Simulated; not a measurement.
# Mg_i (4-fold void) in MgS (F-43m), charge −1, part 2 of 2

One charge state (−1) of a self-interstitial in MgS (F-43m), run in a cell of 54 host atoms with 1 Mg put in.

Plane-wave PAW DFT, r2SCAN; relaxation and single points of a defect supercell at fixed charge in a uniform background.

So far: The starting structure; Relaxation, r2SCAN.

## Step 2: Relaxation, r2SCAN (continued)

Level of this step: plane-wave PAW DFT, r2SCAN; relaxation of all atoms of a defect supercell at fixed charge in a uniform background; PAW set soft_1.

Step by step:

```tsv
step	energy less that of the first step (eV)	largest force component (eV/Å)
1	0.0000	1.5329
2	-1.2448	0.6505
3	-1.5243	0.2899
4	-1.6688	0.2240
5	-1.8149	0.4215
6	-1.9252	0.4435
7	-1.8866	0.4705
8	-1.9949	0.1745
9	-2.0202	0.1186
10	-2.0701	0.1997
11	-2.2639	0.3812
12	-2.4325	0.1956
13	-2.4356	0.1782
14	-2.4389	0.3592
15	-2.4658	0.0957
16	-2.4683	0.1108
17	-2.4483	0.1490
18	-2.4643	0.1487
19	-2.4748	0.0160
```

Relaxation steps 7, 17, 18 were tried and not accepted.

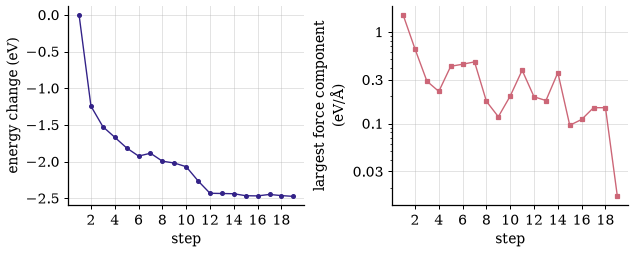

Energy and largest force along the relaxation.

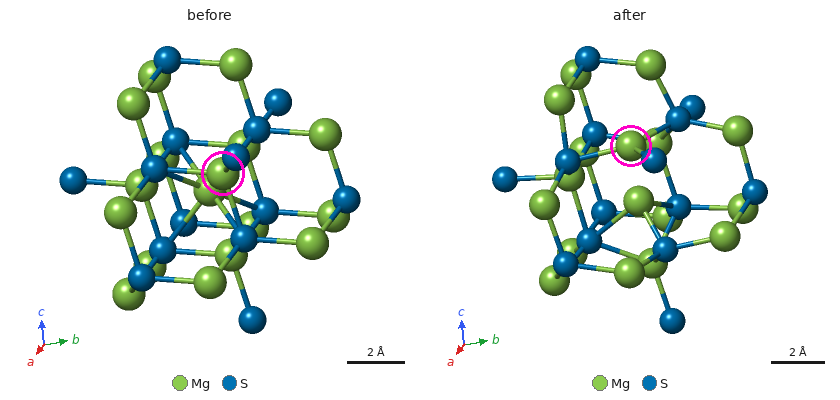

Before and after: the atoms that start within 5 Å of the centre. Mg25, which moves most, is ringed if it is among them.

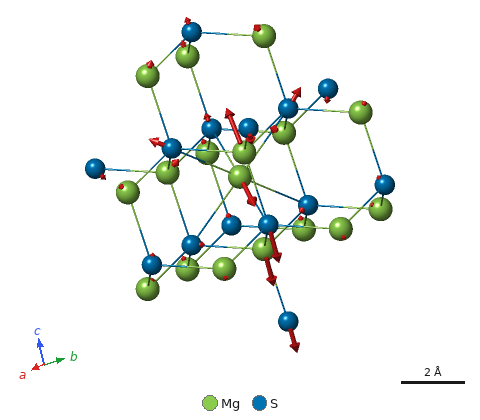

Displacements in the relaxation from the typed sites near the centre, exaggerated, the mean shift taken out; the longest in the cell stands for 0.99 Å.

The atoms that moved most (Å, from the sites as typed, ahead of the random displacement, the mean shift of all atoms taken out):

```tsv
atom	dx	dy	dz	length
Mg25	0.399	0.399	-0.818	0.994
S30	-0.564	-0.564	0.260	0.839
Mg55	-0.114	-0.114	0.821	0.837
Mg29	-0.557	-0.557	0.176	0.807
S28	-0.429	-0.429	0.219	0.644
Mg27	-0.285	-0.284	-0.138	0.425
S20	-0.074	0.380	-0.165	0.421
S8	0.379	-0.073	-0.165	0.420
```

The largest force component ends at 0.0160 eV/Å, within the tolerance of 0.02 eV/Å. The energy fell by 2.47 eV, counted from the randomly displaced start.

Neighbours of Mg55 at the end:

```tsv
atom	distance (Å)
S30	2.358
S24	2.720
S12	2.721
Mg25	2.737
Mg29	2.740
Mg19	2.890
Mg7	2.890
S20	3.469
S8	3.469
```

## Step 3: Levels and charges at this geometry

Defect states can disperse in a cell of this size, so the energy is taken again at a 2×2×2 shifted mesh, on the relaxed structure. This run also reports how far each state near the gap is spread, and the spin density at the nuclei.

The sampling is now a 2×2×2 shifted mesh.

qm1_M1.point/input.yaml reads:

```yaml
crystal:
  checkpoint: "../qm1_M1.relax.run"
  host: checkpoint
total_charge: -1
basis:
  ecutwfc: 500
  xc_grid: 2
hamiltonian:
  xc: r2scan
  pseudopotentials: { kind: paw, paw: { folder: soft_1 } }
kpoints:
  mp_grid: { grid: [2, 2, 2], shift: [0.5, 0.5, 0.5] }
magnetization:
  spin_polarized: true
  initial_magnetization: 1
  spin_locking: { lock_magnetization: hard }
scf:
  occupations: { method: fermi_dirac, width: 0.01 }
  max_iter: 100
output:
  forces: true
  eigenvalues: true
  charged_corrections:
    epsilon: 4.14
    static_epsilon: 6.73
    defect_position: [0.25, 0.25, 0.916667]
  eigenstates: { localisation: true }
  populations: true
  efg: {}
checkpoint:
  read: "../qm1_M1.relax.run"
  write: "../qm1_M1.point.run"
  compress: false
  write_wavefunctions: false
  write_every: 100000
```

The run is started by

```console
$ dft run input.yaml --threads 4 --pin off --max-ram 15073MiB --backend cpu --events-out ev --progress --plain --runs-dir out
```

Numbers of over 12 decimals in the logs are rounded to 6 here.

Log:

```text
[...]
crystal.checkpoint: the structure is that of <dir>, a `relax` run, at its step 19: its result, under r2scan at a charge of -1 e; 55 atoms read, 0 with a starting moment; crystal.structure_sha256 for this input is
[...]
Crystal: 55 atoms, lattice volume = 1226.153 Å³
Basis set: ecut = 500 eV, 30923 PW (Γ), exchange–correlation on 180×180×180 points (8 copies of the dense FFT grid, shifted against one another)
Bands: 277, of which v1, the nominal top of the filled ones, is band 222 counted from 1 (221 counted from 0)
Symmetry: 1 space group operations
[...]
k-points: 4 of 8 (time reversal used)
[...]
Stability of the state it starts from, as read at its close in the collinear treatment: not read, because the mixer in use, unlike msr1, does not test its closes by its own steps (another_mixer); its run was given moments
Starting moments: Σ|m| = 1 μB on 55 of 55 sites; this step starts from the density that it was given
[...]
SCF iter  10: F=-78473.748519 eV  HF=-78473.748520 eV  |F-HF|=1.04e-8  |Δ(HF+E_count)|=   1.67e-7  Δρ=5.54e-7 (↑5.38e-7 ↓5.54e-7)  dr2=1.25e-8  dr2_τ=1.00e-10  dr2_m=3.83e-10  M=1.000 μB ∫|m|=1.148 μB  ethr=1.04e-11  ⟨swp⟩=5.0  Hψ=6566  notcnv=0
SCF 1 converged in 10 iterations: F = -78473.748519 eV  dr2 = 1.25e-8
[...]
this state was not tested for a lower state beside it, because the mixer in use, unlike msr1, does not test its closes by its own steps (another_mixer; see scf.mixing.algorithm and scf.lower_state_search)
SCF converged after 10 iterations
Magnetization: 1.0000 μB (222.0000 up, 221.0000 down)
Absolute magnetization: 1.1421 μB (∫|ρ↑−ρ↓|, with the PAW one-centre terms)
[...]
Per-site moments (μB) at R_I (Å): [(-7.698271524279596e-5, 0.992351), (-0.00134563, 0.992351), (0.00131807, 0.996067), [... 52 left out ...]
Free energy (F): -78473.748519 eV
[...]
Internal energy: -78473.748519 eV  (E = F + TS)
E sigma→0 (E₀):  -78473.748519 eV
Fermi energy:    6.926720 (↑ 6.987683, ↓ 6.852788) eV
[...]
--- Forces (eV/Å), atoms counted from 1 ---
  atom   1  Mg     0.01353816     0.01341939     0.01603652
  atom   2  S     -0.03623385    -0.03559487    -0.04971435
  [... 4 atoms left out ...]
  atom   7  Mg    -0.03291605     0.02979203     0.04203076
  atom   8  S      0.05477705    -0.01834462     0.02158854
  [... 3 atoms left out ...]
  atom  12  S     -0.01228995    -0.06278089    -0.04046142
  [... 6 atoms left out ...]
  atom  19  Mg     0.02867379    -0.03416367     0.04223320
  atom  20  S     -0.01717660     0.05515792     0.02177543
  [... 3 atoms left out ...]
  atom  24  S     -0.06290480    -0.01198798    -0.04023636
  atom  25  Mg    -0.00524000    -0.00552307    -0.04360973
  [... 4 atoms left out ...]
  atom  30  S      0.03332875     0.03519211     0.05744725
  [... 24 atoms left out ...]
  atom  55  Mg     0.03518920     0.03469272    -0.04826613
  max |Σ_I F_I| component: 1.02e-2 eV/Å
--- PAW observables at the nuclei: V_zz in 10²¹ V/m², potentials from the cell's mean, atoms counted from 1 ---
  [... 2 lines on atoms farther from the defect left out ...]
  atom   2  S  V_zz =    +0.640390   η = 0.1904   by run symmetry: allowed
            electrostatic potential = -1630.670414 V   contact ρ = 19864.651103 e/Å³   contact ρ_s (e/Å³): all electrons -0.045970, valence -0.044917
  [... 8 lines on atoms farther from the defect left out ...]
  atom   7  Mg V_zz =    +1.224409   η = 0.1166   by run symmetry: allowed
[...]
atom   8  S  V_zz =    -3.416505   η = 0.3039   by run symmetry: allowed
[...]
atom  12  S  V_zz =    -1.427942   η = 0.6241   by run symmetry: allowed
[...]
atom  19  Mg V_zz =    +1.227997   η = 0.1174   by run symmetry: allowed
[...]
atom  20  S  V_zz =    -3.416173   η = 0.3032   by run symmetry: allowed
[...]
atom  24  S  V_zz =    -1.425166   η = 0.6252   by run symmetry: allowed
[...]
atom  25  Mg V_zz =    +1.773247   η = 0.0743   by run symmetry: allowed
[...]
atom  30  S  V_zz =    -4.253290   η = 0.6976   by run symmetry: allowed
[...]
atom  55  Mg V_zz =    -4.868136   η = 0.1935   by run symmetry: allowed
[...]
--- Charged-cell corrections in eV (Makov–Payne, q = -1.000 e, ε = 4.140 of the electrons, 6.730 with the ions) ---
[...]
E_corr1          = +0.469295  (monopole, q²α_M/2εL)
  F Makov-Payne    = n/a  (the rows are of the electrons' constant alone; dft place-levels tells what screens the charge)
[...]
--- Band table (eV; the first three rows and the last of 8) ---
[...]
[... further k-points left out ...]
--- Löwdin populations: 55 sites ---
  site symbol       q [e]    m [muB]
     0     Mg      8.5688     0.0003
     1      S      7.3216    -0.0006
  [... 4 atoms left out ...]
     6     Mg      8.6051    -0.0012
     7      S      7.3347     0.0365
  [... 3 atoms left out ...]
    11      S      7.3277     0.0002
  [... 6 atoms left out ...]
    18     Mg      8.6051    -0.0012
    19      S      7.3347     0.0365
  [... 3 atoms left out ...]
    23      S      7.3277     0.0002
    24     Mg      8.8075     0.1736
  [... 4 atoms left out ...]
    29      S      7.3710     0.0018
  [... 24 atoms left out ...]
    54     Mg      9.2831     0.0129
  spilling = 0.009455 (of n_electrons = 443.000000)
```

It took 6.5 min on 4 threads of Arm Neoverse V1, shared host; peak memory 8.4 GiB; 25 min of CPU time.

Under r2SCAN at a 2×2×2 shifted mesh the largest force component on this structure is 0.06 eV/Å.

From eigenstates.tsv, first k-point; energies on the run's zero. The participation number counts the atoms that a state is spread over, of 55; bands count from 0.

```tsv
spin	band	energy (eV)	occupation	participation	largest share on	share
down	215	2.818	1.00	25.1	S30	0.07
down	216	2.884	1.00	20.9	S2	0.13
down	217	2.963	1.00	6.4	S26	0.36
down	218	3.269	1.00	8.7	S8	0.19
down	219	3.295	1.00	9.3	S30	0.21
down	220	6.202	1.00	7.3	Mg55	0.32
down	221	7.363	0.00	48.9	Mg25	0.05
down	222	7.699	0.00	46.2	Mg25	0.06
down	223	7.881	0.00	44.5	Mg29	0.06
down	224	7.962	0.00	49.0	Mg11	0.03
down	225	8.034	0.00	41.5	Mg25	0.08
up	216	2.876	1.00	19.8	S2	0.14
up	217	2.940	1.00	6.9	S26	0.34
up	218	3.247	1.00	8.9	S8	0.18
up	219	3.283	1.00	9.1	S30	0.22
up	220	6.137	1.00	9.9	Mg55	0.25
up	221	6.328	1.00	11.9	Mg25	0.21
up	222	7.485	0.00	49.8	Mg29	0.05
up	223	7.857	0.00	41.5	Mg29	0.06
up	224	7.880	0.00	47.2	Mg55	0.04
up	225	7.947	0.00	49.1	Mg11	0.03
up	226	8.174	0.00	38.1	Mg55	0.08
```

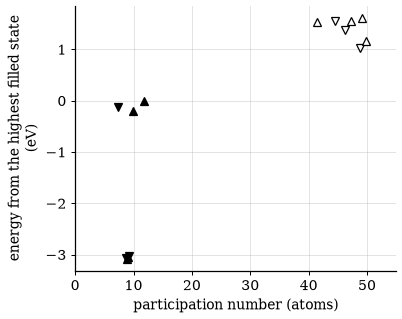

States next to the filling edge at the first k-point: energy against spread. Filled marks are occupied, open marks empty; triangles up and down are the spins.

Under r2SCAN at the first k-point of a 2×2×2 shifted mesh, the highest filled state is spin up, spread over 12 of 55 atoms, and the lowest empty one, 1.04 eV above it, is spin down, spread over 49 of 55 atoms.

Valence electrons by atom (Löwdin), nearest atoms first, with the excess over far atoms of the same element, which can also hold differences between inequivalent host sites (the log counts sites from 0):

```tsv
atom	distance from the centre (Å)	electrons	excess
Mg55	0.84	9.283	0.709
Mg7	2.30	8.605	0.031
Mg19	2.30	8.605	0.031
Mg25	2.64	8.807	0.234
S12	2.74	7.328	0.007
S24	2.74	7.328	0.007
S2	3.02	7.322	0.000
S30	3.20	7.371	0.050
```

The largest moments in the atoms' spheres: Mg25 0.06, S20 0.03, S8 0.03, Mg27 0.03, S26 0.03, S4 0.02 μB.

Isotropic hyperfine couplings from the contact spin densities (Fermi contact term with core polarisation, no dipolar part), the largest:

```tsv
atom	isotope	distance from the centre (Å)	contact spin density (e/Å³)	A (MHz)
Mg25	25Mg	2.64	1.47	-59.6
S26	33S	4.66	0.807	41.1
S4	33S	5.09	0.741	37.7
S20	33S	3.22	0.721	36.7
S8	33S	3.21	0.720	36.7
S22	33S	6.16	0.616	31.3
S10	33S	6.16	0.616	31.3
Mg27	25Mg	5.75	0.474	-19.2
S50	33S	6.33	0.0759	3.9
S36	33S	6.30	0.0701	3.6
```

From the caveats of place-levels on the r2SCAN run of this state at a 2×2×2 shifted mesh, each cut to its opening words:

- charge −1 (1 μB): the far atoms show a dipole or second moment of the defect's charge, for which the correction takes or leaves out 0.45 eV: further moments aren't read, and the [...]
- charge −1 (1 μB): flagged: stability check not made

## Step 4: Results

| Property | Result |
| --- | --- |
| charge | −1 |
| total moment | 1.00 μB, locked in the input |
| energy gained in the first finished relaxation of this state as set up | 2.47 eV, from the start as set up |
| largest displacement from the places given at the start | 0.99 Å |
| neighbours of Mg55 | S 2.36, S 2.72, S 2.72, Mg 2.74, Mg 2.74, Mg 2.89, Mg 2.89 Å |
| highest filled state at the first k-point | spin up, spread over 12 of 55 atoms |
| lowest empty state at the first k-point | 1.04 eV above it, spin down, spread over 49 of 55 atoms |
| largest contact hyperfine coupling | -60 MHz (25Mg, Mg25) |

What this shows: At charge −1 the cell relaxes by 2.47 eV from its start (a figure that depends in part on that start) in its first finished relaxation; after the last one (r2SCAN) atoms stand up to 0.99 Å from the places given at the start; at the first k-point the highest filled state is spread over 12 of 55 atoms and the lowest empty one lies 1.04 eV above it. place-levels (r2SCAN) holds charge −1 at 1 μB, and puts (0/−1) at 4.56 eV above the valence top, with a gap of 4.14 eV. The energy fell by 2.475 eV from the randomly displaced start; against the sites as typed, Mg25 ends farthest off, by 0.99 Å, once the mean shift is taken out. Mg55 ends 0.84 Å from where it was put, so the defect's name tells the start alone. Atoms in the farther half of the cell moved by 0.10 Å (median): the host may distort by itself, the coarse k-points may move its atoms, or the cell is too small for the defect's strain, so these moves and energies may not be those of an isolated defect. Against a neutral run at the same places, place-levels reads the difference in charge as narrow (1.52 Å where it is widest against the cell, wide from 1.70 Å); the carrier so read can be that of either run. Keep in mind: r2SCAN makes the gap too small and tends to spread out bound carriers.

[Logs are printed without paths, hosts, clocks, repeated set-up lines and the standing remarks that a program may print on its own settings, such as how far it seeks lower states.]

[Hosts, paths, dates, database ids (printed as entryN), source tags and the programs' standing remarks are cut or masked in the printed files.]

[A defect's name tells the site on which it was built; relaxed atoms can leave that site.]

[For some hosts the program warned that the k-mesh of the response run may be too coarse for force constants and the static dielectric constant; such warnings are not shown here.]
